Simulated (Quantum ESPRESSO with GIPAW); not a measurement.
# Solid-state NMR of PNF2 by GIPAW

Aim: the magnetic shielding of every site in PNF2.

Method: DFT, PBEsol, plane-wave PAW (pslibrary 1.0.0 recipes), scalar-relativistic, GIPAW; a patched development version of the program, in Quantum ESPRESSO with GIPAW 8.0dev (patched build).

**1. The starting structure**

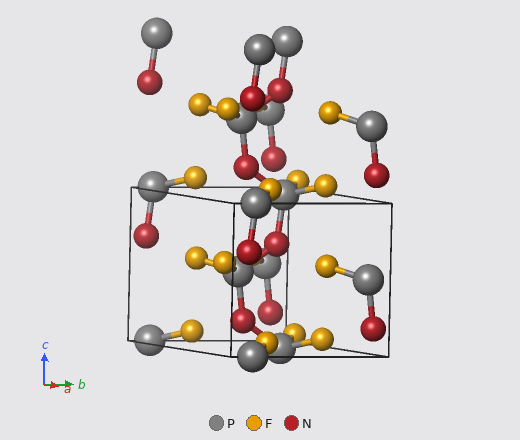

The cell as given, slightly off an axis (phosphorus grey, fluorine orange, nitrogen red). 1×1×2 cells are drawn. This picture shows the conventional cell, with its axes. Some periodic images of atoms are drawn too.

The cell is an entry of the Crystallography Open Database; it need not be the form that is stable at ambient conditions.

This structure had its atoms relaxed beforehand (DFT, PBEsol, plane-wave PAW (pslibrary 1.0.0 recipes), Quantum ESPRESSO with GIPAW), starting from the database entry, since shieldings follow bond lengths closely.

**2. Self-consistent run**

The shielding is a linear response of the occupied states, which this run provides. It is converged far beyond what an energy needs, since the response uses the wavefunctions themselves. No empty states are asked for: the response is solved without them. The mesh has a spacing of 0.46 Å⁻¹ at most. The PAW files were made with ld1.x from the pslibrary 1.0.0 recipes, with GIPAW reconstruction switched on (the recipe of F slightly mended, as the packaged one fails to give a sound file).

Input file scf.in:

```
&control
  calculation = 'scf'
  prefix = 'x'
  outdir = './tmp/'
  pseudo_dir = './'
/
&system
  ibrav = 0
  nat = 8
  ntyp = 3
  ecutwfc = 55
  ecutrho = 340
  nbnd = 24
/
&electrons
  conv_thr = 1.0d-10
  mixing_beta = 0.7
  electron_maxstep = 100
/
ATOMIC_SPECIES
  P 30.974 P.pbesol-n-kjpaw_psl.1.0.0-gipaw.UPF
  F 18.998 F.pbesol-n-kjpaw_psl.1.0.0-gipaw.UPF
  N 14.007 N.pbesol-n-kjpaw_psl.1.0.0-gipaw.UPF
CELL_PARAMETERS angstrom
  4.34500000 -2.69000000 0.00000000
  4.34500000 2.69000000 0.00000000
  0.00000000 0.00000000 4.86000000
ATOMIC_POSITIONS crystal
  P 0.86122442 0.13877558 0.49761960
  P 0.13877558 0.86122442 -0.00238040
  F 0.82083337 0.45111955 0.42324887
  F 0.17916663 0.54888045 0.92324887
  F 0.54888045 0.17916663 0.42324887
  F 0.45111955 0.82083337 0.92324887
  N 0.10130693 0.89869307 0.31688266
  N 0.89869307 0.10130693 0.81688266
K_POINTS automatic
  3 3 3 0 0 0
```

Started as:

```
mpirun -np 4 pw.x -nk 4 -in scf.in > scf.out
```

The log of the run:

```text
[...]
as large as its charge; the limit is 4.5
     Functions over the limit replaced by smooth ones with the moment of the charge, as mend_augmentation asks: 2
     This moves results (see INPUT_PW). Waves and levels in the save fit builds from 8.0dev_s219 on
     using ibrav=0 with symmetry is DISCOURAGED, use correct ibrav instead

     bravais-lattice index     =            0
     lattice parameter (alat)  =       9.6571  a.u.
     unit-cell volume          =     766.6637 (a.u.)^3
     number of atoms/cell      =            8
     number of atomic types    =            3
     number of electrons       =        48.00
     number of Kohn-Sham states=           24
     kinetic-energy cutoff     =      55.0000  Ry
     charge density cutoff     =     340.0000  Ry
     scf convergence threshold =      1.0E-10
     mixing beta               =       0.7000
     number of iterations used =            8  plain     mixing
     Exchange-correlation= SLA-PW-PSX-PSC
                           (   1   4  10   8   0   0   0)
[...]
P                 5.00    30.97400     P ( 1.00)
     F                 7.00    18.99800     F ( 1.00)
     N                 5.00    14.00700     N ( 1.00)

      4 Sym. Ops. (no inversion) found ( 2 have fractional translation)
[...]
number of k points=     8
[...]
Dense  grid:    81181 G-vectors     FFT dimensions: (  60,  60,  54)

     Smooth grid:    42241 G-vectors     FFT dimensions: (  45,  45,  48)

     Check: negative core charge=   -0.000004

     Initial potential from superposition of free atoms

     starting charge      47.9997, renormalised to      48.0000
     Starting wfcs are   32 randomized atomic wfcs

     Self-consistent Calculation

     iteration #  1     ecut=    55.00 Ry     beta= 0.70
     Davidson diagonalization with overlap
     ethr =  1.00E-02,  avg # of iterations =  2.0

     total energy              =    -399.10208827 Ry
     estimated scf accuracy    <       1.52679586 Ry

     iteration #  2     ecut=    55.00 Ry     beta= 0.70
     Davidson diagonalization with overlap
     ethr =  3.18E-03,  avg # of iterations =  3.0

     total energy              =    -399.63801926 Ry
     estimated scf accuracy    <       0.95010354 Ry

     iteration #  3     ecut=    55.00 Ry     beta= 0.70
     Davidson diagonalization with overlap
     ethr =  1.98E-03,  avg # of iterations =  2.0

     total energy              =    -399.76257375 Ry
     estimated scf accuracy    <       0.02886745 Ry

[...]
total energy              =    -399.78336194 Ry
[...]
iteration # 13     ecut=    55.00 Ry     beta= 0.70
     Davidson diagonalization with overlap
     ethr =  4.70E-13,  avg # of iterations =  4.0

     total energy              =    -399.78336194 Ry
     estimated scf accuracy    <          2.1E-10 Ry

     iteration # 14     ecut=    55.00 Ry     beta= 0.70
     Davidson diagonalization with overlap
     ethr =  4.37E-13,  avg # of iterations =  3.0

     End of self-consistent calculation
     [one-electron energies left out]

!    total energy              =    -399.78336194 Ry
     total all-electron energy =     -2381.524981 Ry
     estimated scf accuracy    <          2.6E-11 Ry

     The total energy is the sum of the following terms:
     one-electron contribution =    -151.73934740 Ry
     hartree contribution      =     100.19843233 Ry
     xc contribution           =     -58.39000072 Ry
     ewald contribution        =    -150.11911262 Ry
     one-center paw contrib.   =    -139.73333353 Ry

     convergence has been achieved in  14 iterations
[...]
JOB DONE.
```

Elapsed: 21 s, on 4 MPI ranks of Arm Neoverse V1, shared host; peak memory 0.69 GiB.

It converged in 14 cycles to an estimated accuracy of 3e-11 Ry, on 8 irreducible k-points.

**3. Shieldings**

A uniform field breaks periodicity, so gipaw.x applies it as a wave of small q and takes the limit. It solves for the first-order states, builds the induced current and gets the field at each nucleus by Biot–Savart; the PAW spheres add what the smooth waves miss near the nuclei. pawproj makes the reconstruction use the PAW data sets' own projectors.

Input file nmr.in:

```
&inputgipaw
  job = 'nmr'
  prefix = 'x'
  tmp_dir = './tmp/'
  restart_mode = 'from_scratch'
  verbosity = 'low'
  q_gipaw = 0.01
  spline_ps = .true.
  conv_threshold = 1.0d-11
  use_nmr_macroscopic_shape = .false.
  pawproj(1) = .true.
  pawproj(2) = .true.
  pawproj(3) = .true.
/
```

Started as:

```
mpirun -np 4 gipaw.x -in nmr.in > nmr.out
```

The log of the run:

```text
[banner, memory and clock lines left out]
[a note of our patched build left out]

     Parallelizing q-star over 1 images

     IMPORTANT: XC functional enforced from input :
     Exchange-correlation= PBESOL
                           (   1   4  10   8   0   0   0)
     Any further DFT definition will be discarded
     Please, verify this is what you really want

     In N.pbesol-n-kjpaw_psl.1.0.0-gipaw.UPF the largest augmentation function (projectors 1 and 4, L = 1) is 9.4 times
     as large as its charge; the limit is 4.5
     Functions over the limit replaced by smooth ones with the moment of the charge, as in the saved run: 2

     Check: negative core charge=   -0.000004
[...]
alpha_pv=     49.7450 eV

     spline_ps is .false., expect some extrapolation errors

     q-space interpolation up to    66.00 Rydberg

     GIPAW job: nmr
     NMR macroscopic correction: no
[...]
Computing the magnetic susceptibility     isolve=0    ethr=  0.1000E-10
     Starting from scratch
     k-point #    1 of     8      pool #  1    cpu time:       1.2
[...]
End of magnetic susceptibility calculation

     f-sum rule (1st term):
           -42.8883         -0.0000          0.0000
            -0.0000        -42.8668          0.0000
             0.0000          0.0000        -42.8499

     f-sum rule (2nd term):
            -1.8248          0.0000          0.0000
            -0.0000         -1.8456          0.0000
             0.0000          0.0000         -1.8712

     f-sum rule (should be   -44.7010):
           -44.7131         -0.0000          0.0000
            -0.0000        -44.7124          0.0000
             0.0000          0.0000        -44.7211

[... susceptibilities left out ...]
     Contributions to the NMR chemical shifts: -------------------------------

     Macroscopic shape contribution in ppm:                    0.00
             0.0000          0.0000          0.0000
             0.0000          0.0000          0.0000
             0.0000          0.0000          0.0000

     Core contribution in ppm:

     Atom  1  P   pos: (  0.850244 -0.380289  0.473247)  core sigma:         907.87
     Atom  2  P   pos: (  0.850244  0.380289 -0.002264)  core sigma:         907.87
     Atom  3  F   pos: (  1.081471 -0.194613  0.402519)  core sigma:         305.83
     Atom  4  F   pos: (  0.619018  0.194613  0.878029)  core sigma:         305.83
     Atom  5  F   pos: (  0.619018 -0.194613  0.402519)  core sigma:         305.83
     Atom  6  F   pos: (  1.081471  0.194613  0.878029)  core sigma:         305.83
     Atom  7  N   pos: (  0.850244  0.419735  0.301362)  core sigma:         235.22
     Atom  8  N   pos: (  0.850244 -0.419735  0.776873)  core sigma:         235.22

     Bare contribution in ppm:

     Atom  1  P   pos: (  0.850244 -0.380289  0.473247)  bare sigma:         -39.53
[...]
Atom  2  P   pos: (  0.850244  0.380289 -0.002264)  bare sigma:         -39.53
[...]
Atom  3  F   pos: (  1.081471 -0.194613  0.402519)  bare sigma:          74.12
[...]
Atom  4  F   pos: (  0.619018  0.194613  0.878029)  bare sigma:          74.12
[...]
Atom  5  F   pos: (  0.619018 -0.194613  0.402519)  bare sigma:          74.12
[...]
Atom  6  F   pos: (  1.081471  0.194613  0.878029)  bare sigma:          74.12
[...]
Atom  7  N   pos: (  0.850244  0.419735  0.301362)  bare sigma:          20.07
[...]
Atom  8  N   pos: (  0.850244 -0.419735  0.776873)  bare sigma:          20.07
[...]
Diamagnetic contribution in ppm:

     Atom  1  P   pos: (  0.850244 -0.380289  0.473247)  dia sigma:          -2.08
[...]
Atom  2  P   pos: (  0.850244  0.380289 -0.002264)  dia sigma:          -2.08
[...]
Atom  3  F   pos: (  1.081471 -0.194613  0.402519)  dia sigma:          42.89
[...]
Atom  4  F   pos: (  0.619018  0.194613  0.878029)  dia sigma:          42.89
[...]
Atom  5  F   pos: (  0.619018 -0.194613  0.402519)  dia sigma:          42.89
[...]
Atom  6  F   pos: (  1.081471  0.194613  0.878029)  dia sigma:          42.89
[...]
Atom  7  N   pos: (  0.850244  0.419735  0.301362)  dia sigma:           7.16
[...]
Atom  8  N   pos: (  0.850244 -0.419735  0.776873)  dia sigma:           7.16
[...]
Paramagnetic contribution in ppm:

     Atom  1  P   pos: (  0.850244 -0.380289  0.473247)  para sigma:        -603.39
[...]
Atom  2  P   pos: (  0.850244  0.380289 -0.002264)  para sigma:        -603.39
[...]
Atom  3  F   pos: (  1.081471 -0.194613  0.402519)  para sigma:          85.12
[...]
Atom  4  F   pos: (  0.619018  0.194613  0.878029)  para sigma:          85.12
[...]
Atom  5  F   pos: (  0.619018 -0.194613  0.402519)  para sigma:          85.12
[...]
Atom  6  F   pos: (  1.081471  0.194613  0.878029)  para sigma:          85.12
[...]
Atom  7  N   pos: (  0.850244  0.419735  0.301362)  para sigma:         -61.86
[...]
Atom  8  N   pos: (  0.850244 -0.419735  0.776873)  para sigma:         -61.86
[...]
Paramagnetic US occ-occ contribution in ppm:

     Atom  1  P   pos: (  0.850244 -0.380289  0.473247)  para_oo sigma:          -5.20
[...]
Atom  2  P   pos: (  0.850244  0.380289 -0.002264)  para_oo sigma:          -5.20
[...]
Atom  3  F   pos: (  1.081471 -0.194613  0.402519)  para_oo sigma:          -3.85
[...]
Atom  4  F   pos: (  0.619018  0.194613  0.878029)  para_oo sigma:          -3.85
[...]
Atom  5  F   pos: (  0.619018 -0.194613  0.402519)  para_oo sigma:          -3.85
[...]
Atom  6  F   pos: (  1.081471  0.194613  0.878029)  para_oo sigma:          -3.85
[...]
Atom  7  N   pos: (  0.850244  0.419735  0.301362)  para_oo sigma:          -3.46
[...]
Atom  8  N   pos: (  0.850244 -0.419735  0.776873)  para_oo sigma:          -3.46
[...]
Paramagnetic US L_R Q_R contribution in ppm:

     Atom  1  P   pos: (  0.850244 -0.380289  0.473247)  para_lq sigma:          27.08
[...]
Atom  2  P   pos: (  0.850244  0.380289 -0.002264)  para_lq sigma:          27.08
[...]
Atom  3  F   pos: (  1.081471 -0.194613  0.402519)  para_lq sigma:        -308.04
[...]
Atom  4  F   pos: (  0.619018  0.194613  0.878029)  para_lq sigma:        -308.04
[...]
Atom  5  F   pos: (  0.619018 -0.194613  0.402519)  para_lq sigma:        -308.04
[...]
Atom  6  F   pos: (  1.081471  0.194613  0.878029)  para_lq sigma:        -308.04
[...]
Atom  7  N   pos: (  0.850244  0.419735  0.301362)  para_lq sigma:         -52.27
[...]
Atom  8  N   pos: (  0.850244 -0.419735  0.776873)  para_lq sigma:         -52.27
[...]
Total NMR chemical shifts in ppm: ---------------------------------------
     (adopting the Simpson convention for anisotropy and asymmetry)-----------

     Atom  1  P   pos: (  0.850244 -0.380289  0.473247)  Total sigma:         284.75
           242.0226          0.0000          0.0000
             0.0000        247.9615         -2.5608
            -0.0000         81.6581        364.2557

     P       1    anisotropy:    137.53    eta:    0.0680
[...]
Atom  2  P   pos: (  0.850244  0.380289 -0.002264)  Total sigma:         284.75
[... its tensor is left out ...]
     Atom  3  F   pos: (  1.081471 -0.194613  0.402519)  Total sigma:         196.07
           231.2404         68.1337        -27.6305
            82.7842        216.4081        -24.9250
           -29.5890        -28.7201        140.5545

     F       3    anisotropy:    169.08    eta:    0.1476
[...]
Atom  4  F   pos: (  0.619018  0.194613  0.878029)  Total sigma:         196.07
[... its tensor is left out ...]
     Atom  5  F   pos: (  0.619018 -0.194613  0.402519)  Total sigma:         196.07
[... its tensor is left out ...]
     Atom  6  F   pos: (  1.081471  0.194613  0.878029)  Total sigma:         196.07
[... its tensor is left out ...]
     Atom  7  N   pos: (  0.850244  0.419735  0.301362)  Total sigma:         144.86
           131.2299          0.0000         -0.0000
             0.0000        126.5424          7.3321
            -0.0000         20.2823        176.8209

     N       7    anisotropy:     53.25    eta:    0.2318
[...]
Atom  8  N   pos: (  0.850244 -0.419735  0.776873)  Total sigma:         144.86
[... its tensor is left out ...]
```

The job ended after 2.1 min (4 MPI ranks; peak memory 0.45 GiB; 8.2 min of CPU time).

The f-sum rule is met to 0.020 of 44.7 (0.04 %). Converged shieldings require that this miss be small, but a small miss does not prove them. This build smooths some augmentation functions of the files as it reads them, which, it says, moves results; by how much was not measured here.

From the symmetric part of each tensor, with principal values σ11 ≤ σ22 ≤ σ33: σ_iso is their mean, the span is σ33 − σ11 and the skew 3(σ_iso − σ22)/span. (gipaw.x prints an anisotropy in another convention.)

| site | atom no. | atoms in cell | σ_iso (ppm) | span (ppm) | skew |
| --- | --- | --- | --- | --- | --- |
| P | 1 | 2 | 284.7 | 140.6 | 0.91 |
| F | 3 | 4 | 196.1 | 177.4 | 0.81 |
| N | 7 | 2 | 144.9 | 57.4 | 0.71 |

The macroscopic shape term is switched off. For a spherical sample the valence susceptibility of this run would add about 7 ppm to every site, a rough estimate, since the susceptibility converges slowly and lacks part of the PAW terms. Differences within the crystal don't depend on it, but shieldings of different compounds can't be compared to better than a few ppm without it.

In this run the largest span is that of F (site symmetry 1), with principal values 131.4, 148.0 and 308.8 ppm. On F the most shielded direction lies 3° off its short bond to P: a field along the bond can't mix the bonding orbital with those across it, so the paramagnetic term is smallest there.

How the isotropic values are made up (ppm). The core part is that of the free atom's core; bare is the current of the smooth valence states; the last two are what the PAW spheres add to the diamagnetic and the paramagnetic current:

| site | core | bare | reconstruction, dia | reconstruction, para |
| --- | --- | --- | --- | --- |
| P | 907.9 | -39.5 | -2.1 | -581.5 |
| F | 305.8 | 74.1 | 42.9 | -226.8 |
| N | 235.2 | 20.1 | 7.2 | -117.6 |

**4. Sites, surroundings and shifts**

Covalently bonded atoms count as neighbours within 1.18 times the sum of their radii. Otherwise a cation's neighbours lie within 1.2 times its shortest bond (1.3 for large cations, each anion's radius taken off where they differ), and an anion's are the cations that count it.

| site | atom no. | atoms in cell | surroundings | bonds (Å) | σ_iso (ppm) |
| --- | --- | --- | --- | --- | --- |
| P | 1 | 2 | PF2N2 | 1.56 to 1.56 | 284.7 |
| F | 3 | 4 | bound to P | 1.558 | 196.1 |
| N | 7 | 2 | bound to P2 | 1.563 | 144.9 |

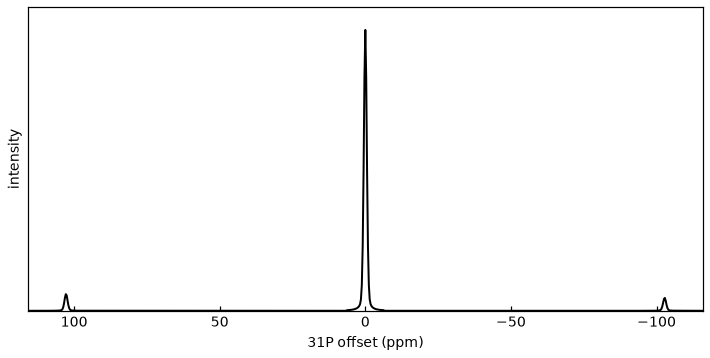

Simulated spectrum: 31P MAS at 25 kHz, 14.1 T (243.2 MHz), lines broadened by 1.2 ppm; the axis counts ppm from the isotropic position of P, as −Δσ; rigid lattice, with dipolar and J couplings left out. Lines over 1.5 % of the strongest (ppm: area): 102.8: 0.06, 0.0: 1.00, -102.8: 0.05. Spinning sidebands lie 102.8 ppm apart.

(Part 1 of 2 ends here.)

[Banner, clock, file and message-heading lines were taken out of the pw.x and gipaw.x logs.]

[Logs are printed without paths, hosts, clocks, repeated set-up lines and the standing remarks that a program may print on its own settings, such as how far it seeks lower states.]

[Hosts, paths, dates, database ids (printed as entryN), source tags and the programs' standing remarks are cut or masked in the printed files.]

[Where no reference line passes its bar on scatter, no shift is given, so a measured shift of this compound may stand uncompared.]
